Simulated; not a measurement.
# The substitutional impurity Bi_Al in AlN (P6_3mc) at charge 0, part 2 of 2

Wanted: the geometry of Bi_Al at charge 0 in AlN (P6_3mc), and the states that it brings. We take a cell of 72 host atoms with 1 Al taken out and 1 Bi put in.

Plane-wave PAW DFT, r2SCAN; relaxation and single points of a defect supercell.

So far: Set-up; Geometry, r2SCAN.

## Step 3: Single point on the relaxed structure

Level of this step: plane-wave PAW DFT, r2SCAN; single point of a neutral defect supercell on the structure relaxed with r2SCAN.

The relaxed structure is kept and the sampling changed to a 2×2×2 shifted mesh. This run also reports how far each state near the gap is spread.

The sampling is now a 2×2×2 shifted mesh.

Contents of q0.point/input.yaml:

```yaml
crystal:
  checkpoint: "../q0.relax.run"
  host: checkpoint
basis:
  ecutwfc: 500
  xc_grid: 2
hamiltonian:
  xc: r2scan
kpoints:
  mp_grid: { grid: [2, 2, 2], shift: [0.5, 0.5, 0.5] }
scf:
  occupations: { method: fermi_dirac, width: 0.01 }
  max_iter: 100
output:
  forces: true
  eigenvalues: true
  charged_corrections:
    epsilon: [4.48, 4.48, 4.71]
    static_epsilon: [8.13, 8.13, 9.66]
    defect_position: [0.444444, 0.555556, 0.499602]
  eigenstates: { localisation: true }
  populations: true
  band_densities: [{ bands: [v1, v1] }, { bands: [c1, c1] }]
  write_density: true
  write_potential: true
  volumetric_format: npy
checkpoint:
  read: "../q0.relax.run"
  write: "../q0.point.run"
  compress: false
  write_wavefunctions: false
  write_every: 100000
```

Launch:

```bash
> dft run input.yaml --threads 4 --pin off --max-ram 7536MiB --backend cpu --events-out ev --progress --plain --runs-dir out
```

Numbers of over 12 decimals in the logs are rounded to 6 here.

Log:

```text
[...]
crystal.checkpoint: the structure is that of <dir>, a `relax` run, at its step 10: its result, under r2scan at a charge of 0 e; 72 atoms read, 0 with a starting moment; crystal.structure_sha256 for this input is
[...]
Crystal: 72 atoms, lattice volume = 749.039 Å³
Basis set: ecut = 500 eV, 18913 PW (Γ), exchange–correlation on 144×144×150 points (8 copies of the dense FFT grid, shifted against one another)
Bands: 222, of which v1, the nominal top of the filled ones, is band 150 counted from 1 (149 counted from 0)
Symmetry: 1 space group operations
[...]
k-points: 4 of 8 (time reversal used)
[...]
Stability of the state it starts from, as read at its close in the unpolarized treatment: not read negative (Ritz values of 1 − χ₀K, real part plus size of imaginary part, from 0.98 to 1.6, by its mixing steps under no symmetry)
[...]
SCF iter   7: F=-45288.205428 eV  HF=-45288.205428 eV  |F-HF|=7.44e-9  |Δ(HF+E_count)|=   4.70e-9  Δρ=1.68e-6  dr2=1.72e-8  dr2_τ=3.07e-9  ethr=3.33e-11  ⟨swp⟩=12.8  Hψ=6047  notcnv=0
SCF 1 converged in 7 iterations: F = -45288.205428 eV  dr2 = 1.72e-8
[...]
SCF converged after 7 iterations
Free energy (F): -45288.205428 eV
[...]
Internal energy: -45288.205428 eV  (E = F + TS)
E sigma→0 (E₀):  -45288.205428 eV
Fermi energy:    10.633833 eV
[...]
--- Forces (eV/Å), atoms counted from 1 ---
  atom   1  Al     0.01678814    -0.01940649    -0.02428522
  atom   2  Al    -0.06069245     0.02731846    -0.04503633
  [... 8 atoms left out ...]
  atom  11  N      0.04516169    -0.01221486     0.03271884
  [... 14 atoms left out ...]
  atom  26  Al    -0.01267765     0.00568802    -0.02917395
  [... 7 atoms left out ...]
  atom  34  Bi    -0.03000583     0.02164690    -0.01438322
  atom  35  N      0.04214324    -0.03019647     0.04251161
  atom  36  N     -0.05428187     0.02914592     0.01280263
  [... 3 atoms left out ...]
  atom  40  N     -0.03215965     0.02084467     0.04563020
  [... 1 atom left out ...]
  atom  42  Al    -0.01126771     0.00679029    -0.02628118
  atom  43  N      0.03035226    -0.02742857     0.03545167
  [... 14 atoms left out ...]
  atom  58  Al    -0.01308560     0.00882797    -0.02754437
  [... 7 atoms left out ...]
  atom  66  Al    -0.05387717     0.03713429    -0.04561102
  [... 6 atoms left out ...]
  max |Σ_I F_I| component: 7.75e-3 eV/Å
--- Band table (eV) ---
[...]
[... further k-points left out ...]
--- Löwdin populations: 72 sites ---
  site symbol       q [e]
     0     Al      1.8430
     1     Al      1.8653
  [... 8 atoms left out ...]
    10      N      6.0355
  [... 14 atoms left out ...]
    25     Al      1.8647
  [... 7 atoms left out ...]
    33     Bi     13.6937
    34      N      6.0353
    35      N      6.0743
  [... 3 atoms left out ...]
    39      N      6.0929
  [... 1 atom left out ...]
    41     Al      1.8650
    42      N      6.0352
  [... 14 atoms left out ...]
    57     Al      1.8646
  [... 7 atoms left out ...]
    65     Al      1.8652
  [... 6 atoms left out ...]
  spilling = 0.008672 (of n_electrons = 300.000000)
--- Band densities, each state counted as filled ---
  window                                       electrons  max residual (eV)  cut levels
  bands: [v1, v1]                               2.000000             3.3e-9           0
  bands: [c1, c1]                               2.000000             2.3e-4           0
```

The job ended after 84 s (4 threads of Arm Neoverse V1, shared host; peak memory 4.1 GiB; 5.5 min of CPU time).

In the SCF lines HF is the Harris–Foulkes energy and dr2 the Hartree energy of the density residual, in eV; the loop may stop once dr2 is under the threshold and the program's other checks hold. Hψ counts applications of the Hamiltonian.

Under r2SCAN at a 2×2×2 shifted mesh the largest force component on this structure is 0.06 eV/Å.

From eigenstates.tsv, first k-point; energies on the run's zero. The participation number counts the atoms that a state is spread over, of 72; bands count from 0.

```csv
spin,band,energy (eV),occupation,participation,largest share on,share
both,144,6.875,2.00,17.5,N36,0.17
both,145,6.934,2.00,37.8,N12,0.05
both,146,6.981,2.00,35.9,N47,0.07
both,147,7.000,2.00,38.8,N15,0.05
both,148,7.161,2.00,31.7,N15,0.07
both,149,9.251,2.00,7.5,N40,0.24
both,150,12.031,0.00,10.2,Bi34,0.26
both,151,12.171,0.00,9.3,Bi34,0.28
both,152,12.864,0.00,9.6,Bi34,0.28
both,153,13.349,0.00,64.5,Al61,0.03
both,154,13.432,0.00,59.9,Al45,0.03
```

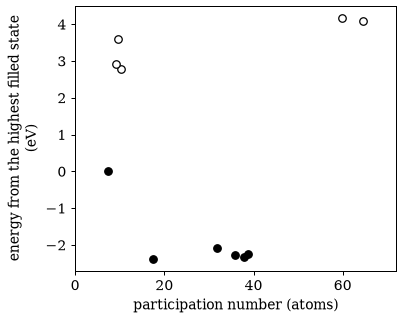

States next to the filling edge at the first k-point: energy against spread. Filled marks are occupied, open marks empty.

Under r2SCAN at the first k-point of a 2×2×2 shifted mesh, the highest filled state is spread over 7 of 72 atoms, and the lowest empty one, 2.78 eV above it, is spread over 10 of 72 atoms.

Löwdin populations of the atoms near the centre, and their excess over far atoms of the same element, which can also hold differences between inequivalent host sites (the log counts sites from 0):

```
atom  distance from the centre (Å)  electrons  excess
Bi34                          0.10     13.694       -
 N35                          2.16      6.035  -0.053
 N43                          2.16      6.035  -0.053
 N11                          2.17      6.035  -0.053
 N40                          2.55      6.093   0.005
 N36                          3.13      6.074  -0.014
Al66                          3.14      1.865   0.021
Al58                          3.14      1.865   0.021
```

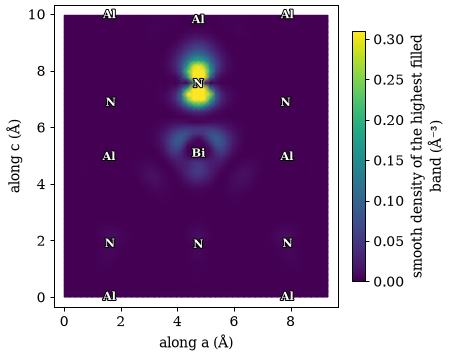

Smooth density of the highest filled band in the ac plane at fractional y = 0.556, through the centre, with atoms of Al and N and Bi within 0.45 Å of it.

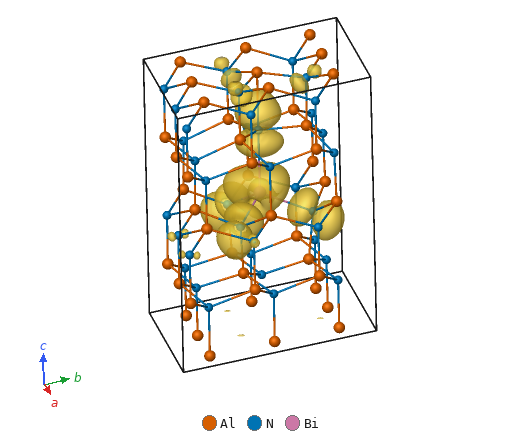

Surface of smooth density of the highest filled band = 0.021 Å⁻³, which holds about 70 % of the integral of its size.

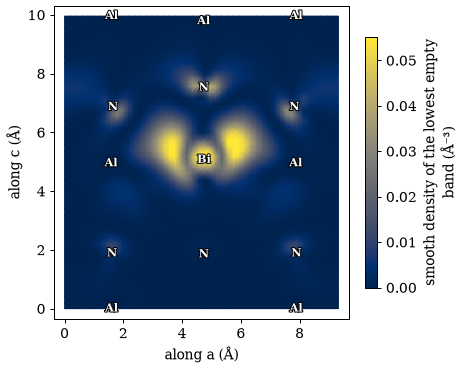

Smooth density of the lowest empty band in the ac plane at fractional y = 0.556, through the centre, with atoms of Al and N and Bi within 0.45 Å of it.

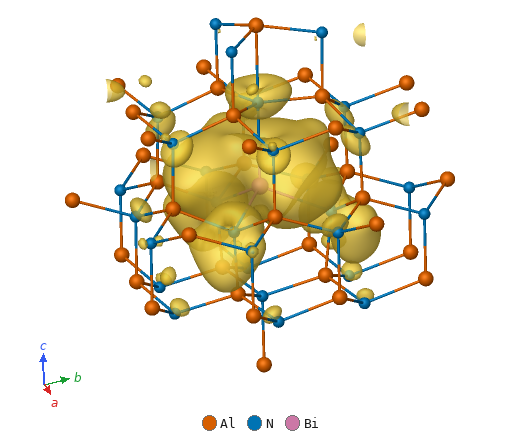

Surface of smooth density of the lowest empty band = 0.0078 Å⁻³, which holds about 70 % of the integral of its size. Atoms within 5.5 Å of the centre are drawn.

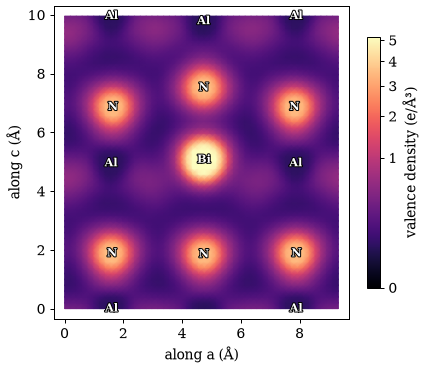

Valence density in the ac plane at fractional y = 0.556, through the centre, with atoms of Al and N and Bi within 0.45 Å of it. It is the smooth field of the valence electrons, not physical close to the nuclei. The colour scale is stretched toward low values.

From the caveats of place-levels on the r2SCAN run of this state at a 2×2×2 shifted mesh, each cut to its opening words:

- charge 0: its displacements don't fall off away from the defect: farther atoms stand 0.032 Å off the host's places

## Step 4: What came out

```json
{
 "charge": "0",
 "total moment": "none, the run has no spin polarisation",
 "energy gained in the first finished relaxation of this state as set up": "9.40 eV, from the randomly displaced start",
 "largest displacement from the ideal sites": "0.65 Å",
 "neighbours of Bi34": "N 2.19, N 2.20, N 2.20, N 2.45, Al 3.13, Al 3.13, Al 3.13, Al 3.14, Al 3.14, Al 3.15, Al 3.15, Al 3.15, Al 3.15 Å",
 "move of Bi34 off its site": "0.10 Å",
 "highest filled state at the first k-point": "spread over 7 of 72 atoms",
 "lowest empty state at the first k-point": "2.78 eV above it, spread over 10 of 72 atoms"
}
```

**Reading.** At charge 0 the cell relaxes by 9.40 eV from its start (a figure that depends in part on that start) in its first finished relaxation; after the last one (r2SCAN) atoms stand up to 0.65 Å from the ideal sites; at the first k-point the highest filled state is spread over 7 of 72 atoms and the lowest empty one lies 2.78 eV above it. place-levels (r2SCAN) holds charge 0 at 0 μB, and puts (+1/0) at 2.07 eV and (0/−1) at 4.31 eV above the valence top, with a gap of 4.88 eV. The energy fell by 9.397 eV from the randomly displaced start; against the sites as typed, N40 ends farthest off, by 0.65 Å, once the mean shift is taken out. What this leaves open: r2SCAN makes the gap too small and tends to spread out bound carriers; spin–orbit coupling, which can matter with heavy atoms, is left out.

[Logs are printed without paths, hosts, clocks, repeated set-up lines and the standing remarks that a program may print on its own settings, such as how far it seeks lower states.]

[Hosts, paths, dates, database ids (printed as entryN), source tags and the programs' standing remarks are cut or masked in the printed files.]

[A defect's name tells the site on which it was built; relaxed atoms can leave that site.]

[For some hosts the program warned that the k-mesh of the response run may be too coarse for force constants and the static dielectric constant; such warnings are not shown here.]
